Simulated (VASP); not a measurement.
# Neighbours in YPb₃, shell by shell

YPb₃ in the cubic space group Pm3̄m; a = 4.806 Å. Cell and atoms were relaxed with PBEsol in VASP.

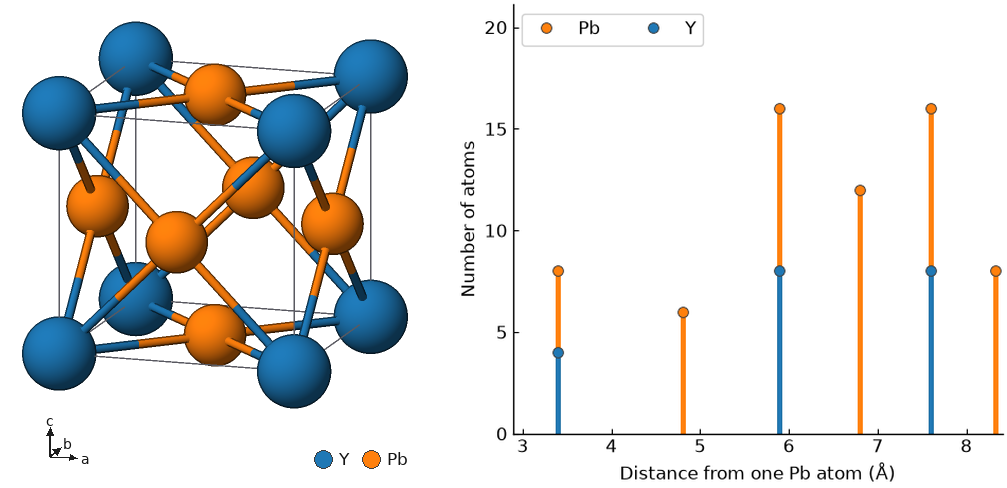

Counting outward from one Pb, the atoms come in shells: 8 Pb at 3.40 Å, 4 Y at 3.40 Å, 6 Pb at 4.81 Å and 16 Pb at 5.89 Å. A pair distribution function has its peaks at these distances, each broadened by the atoms' motion. The nearest atoms are Pb themselves.

| distance (Å) | element | atoms |
| --- | --- | --- |
| 3.398 | Pb | 8 |
| 3.398 | Y | 4 |
| 4.806 | Pb | 6 |
| 5.886 | Pb | 16 |
| 5.886 | Y | 8 |
| 6.796 | Pb | 12 |
| 7.599 | Pb | 16 |
| 7.599 | Y | 8 |
| 8.324 | Pb | 8 |

Run time: 63 s on 2 MPI ranks of Intel Xeon Platinum 8375C at 2.90GHz (Ice Lake), shared host (VASP, cell relaxation, PBEsol, YPb3, 4 atoms, k-mesh 5×5×5, cutoff 520 eV).
